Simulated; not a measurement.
# Zn on the Si site in SiO₂: how the atoms around it move

Zn on the Si site in SiO₂, a crystal with space group P3₁21: charge state −2, in a supercell of 72 atoms. The atoms were relaxed with r²SCAN.

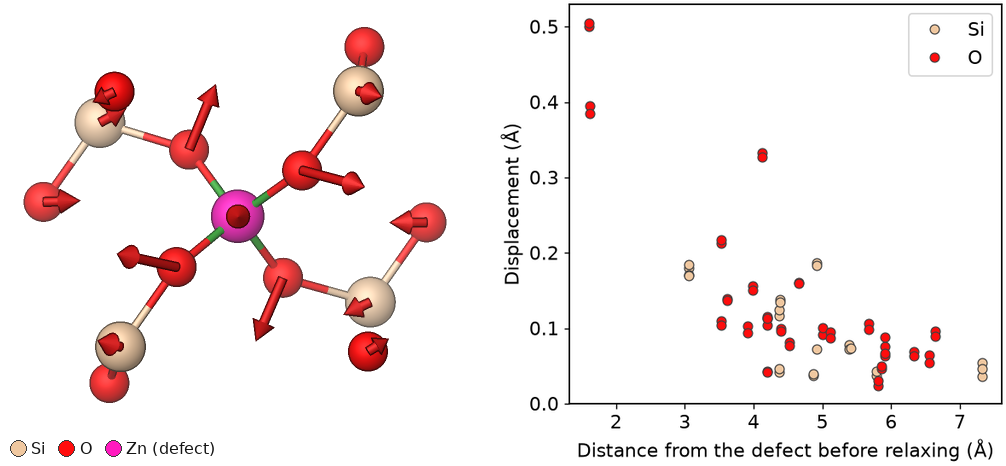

Left: the surroundings of the defect before relaxing, with arrows 3 times as long as the displacements. Right: how far each other atom moves.

The nearest neighbours of the Zn atom are four O. Their distance from it grows from 1.61 to 1.91 Å on average. Zn itself leaves the site's centre by 0.21 Å. The largest displacement of another atom is 0.51 Å; beyond 4.9 Å, half the shortest distance between a defect and its periodic image, no atom moves by more than 0.19 Å.

The run (relaxation of atoms, r2SCAN, ZnSi23O48, 72 atoms, charge -2, k-mesh 1×1×1, cutoff 500 eV) took 3.3 min on 4 threads of Intel Xeon Platinum 8259CL at 2.50GHz (Skylake/Cascade Lake), shared host.
